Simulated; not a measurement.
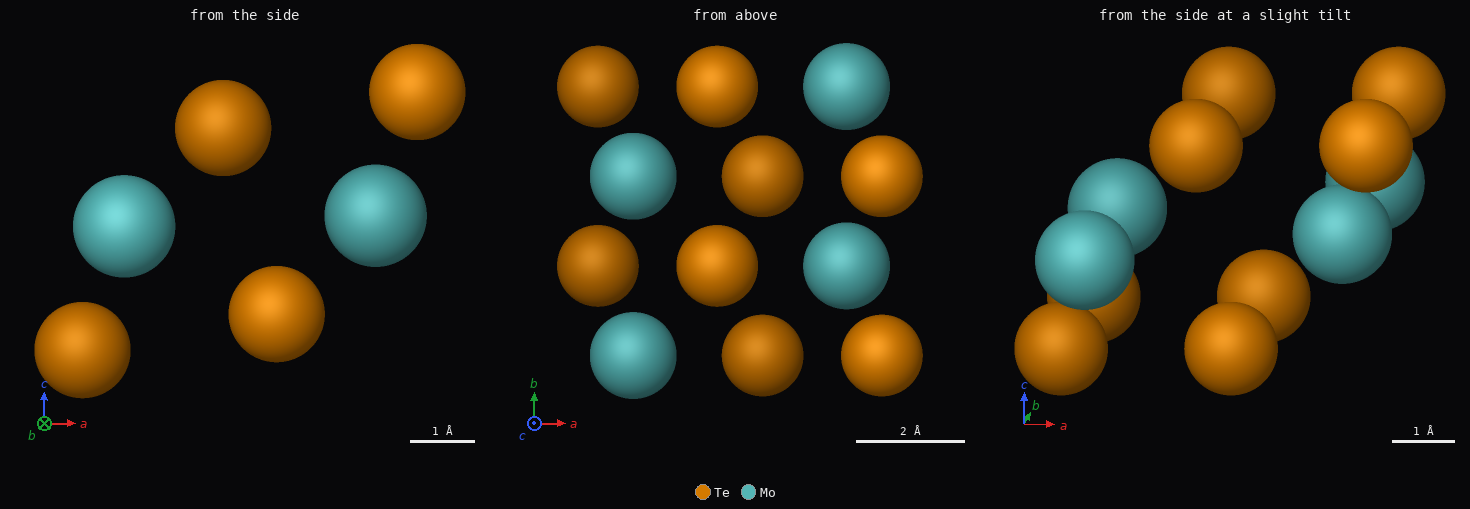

A spheres-only picture of a periodic slab, seen from the side, from above and from the side at a slight tilt. The surface normal points up in side views; the vacuum is left out. 1×2 cells are drawn in the plane, with atoms at the edges repeated.

The cell holds 4 Te, 2 Mo.

### What do the upper and lower surfaces expose?

The top face ends in Te, the bottom face in Te. The two faces are alike.

### How far does the slab extend along the normal?

About 4.1 Å from the lowest to the highest atom.

Its origin is a structure listed in the Materials Project. It was relaxed at fixed volume with the program, DFT LDA, scalar-relativistic, plane waves, PAW.
